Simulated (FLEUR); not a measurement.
# A series of single points on YSe

System: YSe (2 atoms in the cell).
Method: Kohn-Sham DFT of a periodic cell, PBE, all-electron, no spin polarisation (FLEUR MaX-R8.1 (later development tree)).

The 7 runs differ only in the geometry, by an even scaling of the cell at fixed fractional positions. The structure derives from an entry of the Crystallography Open Database.

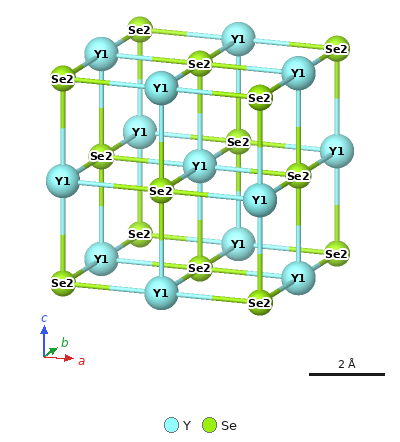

Figure 1. The structure of run 4 (ball-and-stick view of the cell 4 times as large as that of the calculation, set on its symmetry axes, seen slightly off an axis; atoms are numbered from 1 in the order of the input).

## Input of run 4
```
<?xml version="1.0" encoding="UTF-8" standalone="no"?>
<fleurInput fleurInputVersion="0.39">
   <comment>
      YSe                                                                                                 
   </comment>
   <calculationSetup>
      <cutoffs Kmax="3.8" Gmax="11.8" GmaxXC="11.8" numbands="0"/>
      <scfLoop itmax="60" minDistance="0.00001" maxIterBroyd="15" imix="Anderson" alpha="0.05" precondParam="0.0" spinf="2.0" sdNocoIR="T"/>
      <coreElectrons ctail="T" frcor="F" kcrel="0" coretail_lmax="0"/>
      <xcFunctional name="pbe" relativisticCorrections="F"/>
      <magnetism jspins="1"/>
      <soc l_soc="F" theta="0.0" phi="0.0" spav="F"/>
      <expertModes spex="0" secvar="F"/>
      <geometryOptimization l_f="T" forcealpha="1.0" forcemix="BFGS" epsdisp="0.0005" epsforce="0.0002"/>
      <ldaU l_linMix="F" mixParam="0.05" spinf="1.0"/>
   </calculationSetup>
   <cell>
      <bzIntegration valenceElectrons="27.0" mode="hist" fermiSmearingEnergy="0.00183747">
         <kPointListSelection listName="default-1"/>
         <!-- k-points included here -->
         <xi:include xmlns:xi="http://www.w3.org/2001/XInclude" href="kpts.xml"> </xi:include>
      </bzIntegration>
      <!-- symmetry operations included here -->
      <xi:include xmlns:xi="http://www.w3.org/2001/XInclude" href="sym.xml"> </xi:include>
      <bulkLattice scale="1.0">
         <bravaisMatrix>
            <row-1>    0.0000000000000000     5.3885540442968995     5.3885540442968995</row-1>
            <row-2>    5.3885540442968995     0.0000000000000000     5.3885540442968995</row-2>
            <row-3>    5.3885540442968995     5.3885540442968995     0.0000000000000000</row-3>
         </bravaisMatrix>
      </bulkLattice>
   </cell>
   <atomSpecies>
      <species name="Yttrium (Y)" element="Y" atomicNumber="39">
         <mtSphere radius="2.62" gridPoints="879" logIncrement="0.014"/>
         <atomicCutoffs lmax="11" lnonsphr="8"/>
         <electronConfig flipSpins="F">
            <coreConfig>(1s1/2) (2s1/2) (2p1/2) (2p3/2) (3s1/2) (3p1/2) (3p3/2) (3d3/2) (3d5/2)</coreConfig>
            <valenceConfig>(4s1/2) (4p1/2) (4p3/2) (5s1/2) (4d3/2) (4d5/2)</valenceConfig>
            <stateOccupation state="(4d3/2)" spinUp="0.200000" spinDown="0.200000"/>
            <stateOccupation state="(4d5/2)" spinUp="0.300000" spinDown="0.300000"/>
         </electronConfig>
         <energyParameters s="5" p="5" d="4" f="4"/>
         <lo type="SCLO" l="0" n="4" eDeriv="0"/>
         <lo type="SCLO" l="1" n="4" eDeriv="0"/>
         <lo type="SCLO" l="1" n="4" eDeriv="1"/>
         <lo type="SCLO" l="2" n="4" eDeriv="2"/>
         <lo type="SCLO" l="3" n="4" eDeriv="2"/>
      </species>
      <species name="Selenium (Se)" element="Se" atomicNumber="34">
         <mtSphere radius="2.22" gridPoints="757" logIncrement="0.016"/>
         <atomicCutoffs lmax="9" lnonsphr="7"/>
         <electronConfig flipSpins="F">
            <coreConfig>(1s1/2) (2s1/2) (2p1/2) (2p3/2) (3s1/2) (3p1/2) (3p3/2)</coreConfig>
            <valenceConfig>(3d3/2) (3d5/2) (4s1/2) (4p1/2) (4p3/2)</valenceConfig>
            <stateOccupation state="(4p1/2)" spinUp="0.666667" spinDown="0.666667"/>
            <stateOccupation state="(4p3/2)" spinUp="1.333333" spinDown="1.333333"/>
         </electronConfig>
         <energyParameters s="4" p="4" d="4" f="4"/>
         <lo type="SCLO" l="2" n="3" eDeriv="0"/>
         <lo type="SCLO" l="0" n="4" eDeriv="2"/>
         <lo type="SCLO" l="1" n="4" eDeriv="2"/>
         <lo type="SCLO" l="3" n="4" eDeriv="2"/>
      </species>
   </atomSpecies>
   <atomGroups>
      <atomGroup species="Yttrium (Y)">
         <relPos label="                   1">1.000/2.000 1.000/2.000 1.000/2.000</relPos>
         <force calculate="T" relaxXYZ="TTT"/>
      </atomGroup>
      <atomGroup species="Selenium (Se)">
         <relPos label="                   2">.0000000000 .0000000000 .0000000000</relPos>
         <force calculate="T" relaxXYZ="TTT"/>
      </atomGroup>
   </atomGroups>
   <output dos="F" band="F" slice="F">
      <checks vchk="F" cdinf="F"/>
      <bandDOS minEnergy="-.5*Htr" maxEnergy="0.5*Htr" sigma="0.015" storeEVData="T"/>
      <vacuumDOS vacdos="F" integ="F" star="F" nstars="0" locx1="0.0" locy1="0.0" locx2="0.0" locy2="0.0" nstm="0" tworkf="0.0"/>
      <unfoldingBand unfoldBand="F" supercellX="1" supercellY="1" supercellZ="1"/>
      <plotting iplot="0" polar="F">
         <plot TwoD="T" vec1="  1.0  0.0  0.0" vec2="  0.0  1.0  0.0" vec3="  0.0  0.0  1.0" zero="  0.0  0.0  0.0" file="plot"/>
      </plotting>
      <chargeDensitySlicing numkpt="0" minEigenval="0.0" maxEigenval="0.0" nnne="0" pallst="F"/>
      <specialOutput eonly="F"/>
      <moessbauerParams electricFieldGradient="T" isomerShift="T" coreHyperfine="T" valenceHyperfine="T"/>
      <magneticCircularDichroism mcd="F" energyLo="-10.0" energyUp="0.0"/>
   </output>
  <!-- We include the file relax.xml here to enable relaxations (see documentation) -->
  <xi:include xmlns:xi="http://www.w3.org/2001/XInclude" href="relax.xml"> <xi:fallback/> </xi:include>
</fleurInput>
```

Command:
```bash
inpgen -f crystal.txt -profile fastHighL; fleur_MPI
```

Lattice vectors (Å) and fractional positions of run 4:
```
   0.000000    2.851500    2.851500
   2.851500    0.000000    2.851500
   2.851500    2.851500    0.000000
Y   0.500000  0.500000  0.500000
Se  0.000000  0.000000  0.000000
```

Run 5 has the same physical settings and fractional positions; its lattice vectors (Å) are:
```
   0.000000    2.870385    2.870385
   2.870385    0.000000    2.870385
   2.870385    2.870385    0.000000
```

## Results, with one run withheld

```tsv
run	volume per atom (Å³)	free energy per atom, from the lowest run given (meV)
1	21.795	60.35
2	22.258	36.64
3	22.722	19.05
4	23.186	7.69
5	23.649	?
6	24.113	0.00
7	24.577	2.87
```

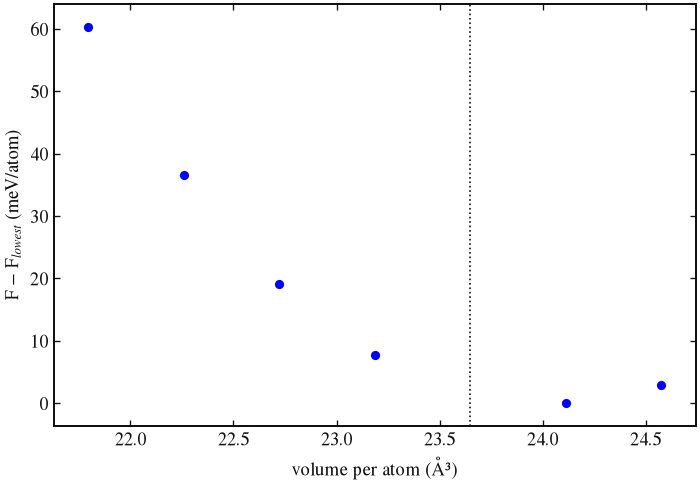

Figure 2. Free energy per atom of the runs given; the dotted line marks run 5.

Fit the runs given and predict run 5.

A cubic polynomial in V^(−2/3) (the Birch–Murnaghan form), fitted to the 6 runs given, misses them by at most 0.11 meV per atom. With x = V^(−2/3) − 0.12338 Å⁻², it reads F = 9.9085 + 6085.7 x + 9.2969e+05 x² + 8.5306e+05 x³ (meV per atom). At run 5 it gives 1.43 meV per atom, and the run itself gives 1.47. The fit has its minimum at 24.029 Å³ per atom, where V d²F/dV² gives 78.7 GPa: the bulk modulus at this level, since symmetry fixes the shape and the positions.

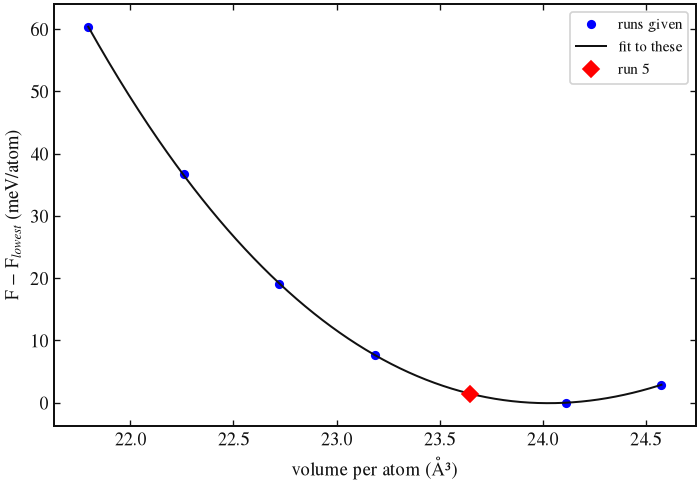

Figure 3. The fit and the withheld run.

## Output (run 5)
```
Welcome to FLEUR        (www.flapw.de)
      MaX-Release 8.1          (www.max-centre.eu)

 ========== k-point set info ==========
 Selected k-point list: default-1
 k-point list type: mesh
 8 x 8 x 8
 Number of k points: 29

 ------------Calculation Setup---------------------------
 Number of MPI-tasks      :            1
 Number of PE/node        :            1
 Number of OMP-threads    :            1
 Most efficient MPI parallelization for:
           1          29
 Additional eigenvalue parallelization possible
 Number of basis functions:          377
 Approximate size of matrices (H+S) per k-point:         0.002 GB
 --------------------------------------------------------

 Iteration:     1   Distance:       3.76433388 me/bohr^3

 Iteration:     2   Distance:       3.44393771 me/bohr^3

 Iteration:     3   Distance:       1.79531672 me/bohr^3

 Iteration:     4   Distance:       0.84410760 me/bohr^3

 Iteration:     5   Distance:       0.69010157 me/bohr^3

 Iteration:     6   Distance:       0.09238869 me/bohr^3

 Iteration:     7   Distance:       0.07507146 me/bohr^3

 Iteration:     8   Distance:       0.02265863 me/bohr^3

 Iteration:     9   Distance:       0.00537558 me/bohr^3

 Iteration:    10   Distance:       0.00386135 me/bohr^3

 Iteration:    11   Distance:       0.00056160 me/bohr^3

 Iteration:    12   Distance:       0.00028574 me/bohr^3

 Iteration:    13   Distance:       0.00016026 me/bohr^3

 Iteration:    14   Distance:       0.00000530 me/bohr^3

 ********************************************************************
 Run finished successfully
 Stop message:
   all done
 ********************************************************************
```

Wall time of the runs with 2 atoms in the input: PBE equation of state (6 runs), 21 to 24 s each; PBE single point, 37 s. They ran on one thread of Arm Neoverse V2. Each time covers all that its run computed. The hosts were shared with other jobs, which can slow a run.
